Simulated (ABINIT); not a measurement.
# Band structure of Li₂NH

Li₂NH (space group R3m, No. 160); a = 3.603 Å and c = 9.097 Å. The bands below were calculated in ABINIT with the PBEsol functional (a plane-wave cutoff of 980 eV). Dots are the computed points. Zero is the top of the valence band.

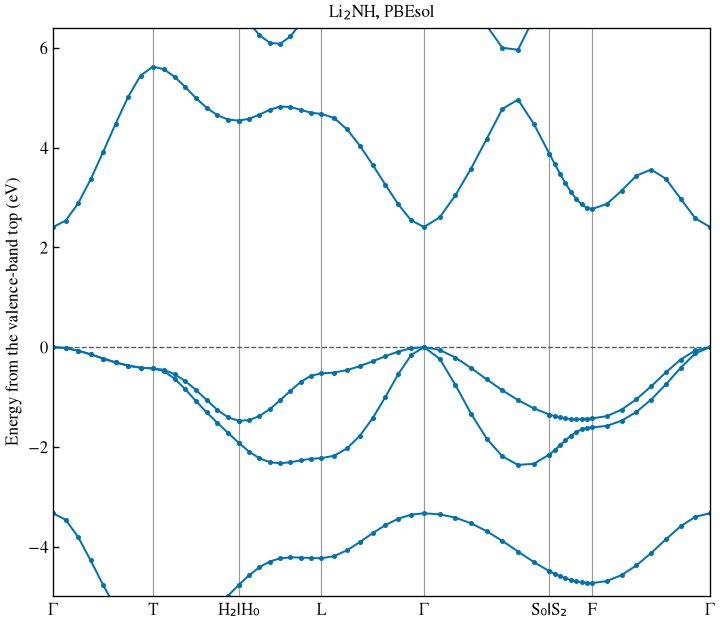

Both band edges lie at Γ on this path. The smallest gap on the path, 2.41 eV, is a vertical one to within 0.01 eV. The uppermost set of filled bands, two in number, spans 2.4 eV on these lines. PBEsol as a rule gives too small a gap, so the measured one is probably larger. The run says nothing on whether this crystal structure is the stable one.

| point | highest filled (eV) | lowest empty (eV) | difference (eV) |
| --- | --- | --- | --- |
| Γ | 0.00 | 2.41 | 2.41 |
| T | −0.43 | 5.62 | 6.05 |
| H₂ | −1.48 | 4.54 | 6.02 |
| H₀ | −1.48 | 4.54 | 6.02 |
| L | −0.53 | 4.68 | 5.20 |
| S₀ | −1.35 | 3.88 | 5.23 |
| S₂ | −1.35 | 3.88 | 5.23 |
| F | −1.43 | 2.77 | 4.20 |

Wall times in the study that this comes from, which may hold more runs than are used here (ABINIT, PBEsol, Li2HN, 4 atoms, cutoff 36 Ha), all on 4 MPI ranks of Arm Neoverse V2, shared host:

| run | k-mesh | wall time |
| --- | --- | --- |
| SCF | 8×8×8 | 16 s |
| bands | – | 6 s |

Each time is that of one step. Some steps read the files of earlier runs, which need not all be listed here.
